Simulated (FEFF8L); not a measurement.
# MgCO₃: extended fine structure at the Mg K edge

Magnesite (MgCO₃) (space group R3̄c, No. 167), with a = 4.633 Å and c = 15.016 Å. The EXAFS of the Mg atoms was computed with FEFF from the structure: scattering paths within 4.5 Å, amplitude factor 0.9. Left: the oscillations, weighted by k². Right: the size of their Fourier transform over k from 3 to 11.5 1/Å. Ticks at the foot mark the neighbours' distances.

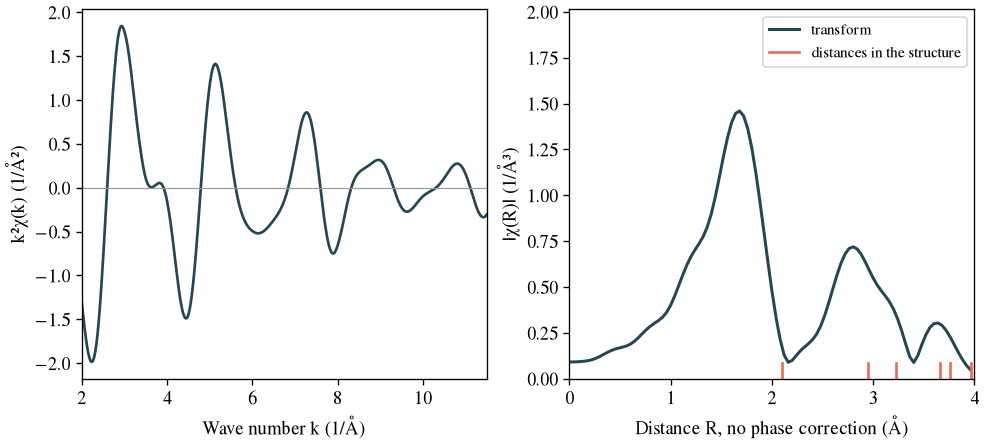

The transform's highest peak stands at 1.67 Å, 0.43 Å short of the nearest shell (six O at 2.10 Å): without a phase correction peaks appear at too small a distance. Farther out follow six C at 2.95 Å, six O at 3.22 Å and six Mg at 3.66 Å. Thermal motion is put in for 300 K by a Debye model, whose Debye temperature of 820 K is assumed. As all pairs share one Debye temperature, stiff bonds come out too soft and soft ones too stiff.

Run time: 0.49 s on 1 thread of Arm Neoverse V2, shared host (FEFF8L, EXAFS paths, MgCO3, core hole full).
